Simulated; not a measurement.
# Bi on the Al site in AlP: how the atoms around it move

Bi on the Al site in AlP, a crystal with space group F4̄3m: neutral, in a supercell of 54 atoms whose total spin moment was set to 2 μB. The atoms were relaxed with r²SCAN.

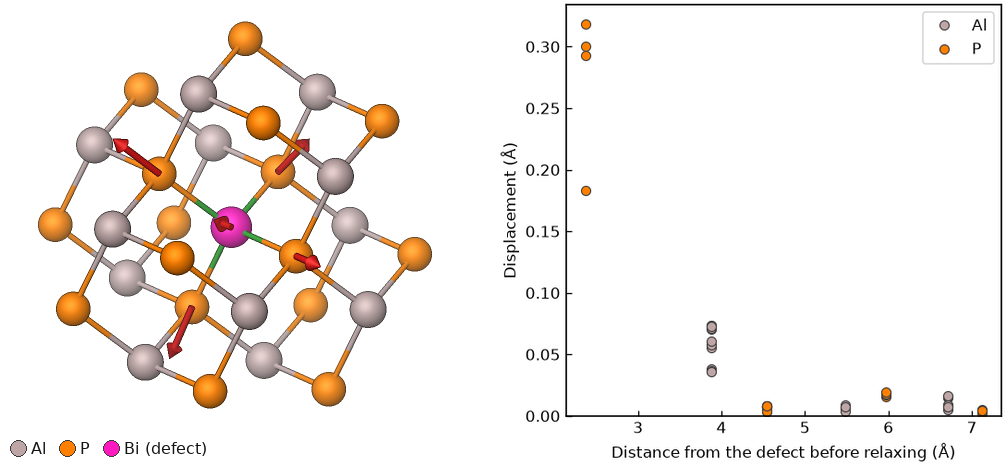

Left: the surroundings of the defect before relaxing, with arrows 5 times as long as the displacements. Right: how far each other atom moves.

The nearest neighbours of the Bi atom are four P. Their distance from it grows from 2.37 to 2.65 Å on average. Bi itself leaves the site's centre by 0.13 Å. The largest displacement of another atom is 0.32 Å; beyond 5.8 Å, half the shortest distance between a defect and its periodic image, no atom moves by more than 0.02 Å.

The run (relaxation of atoms, r2SCAN, spin-polarised, Al26BiP27, 54 atoms, k-mesh 2×2×2, cutoff 500 eV) took 15 min on 4 threads of Arm Neoverse V1, shared host.
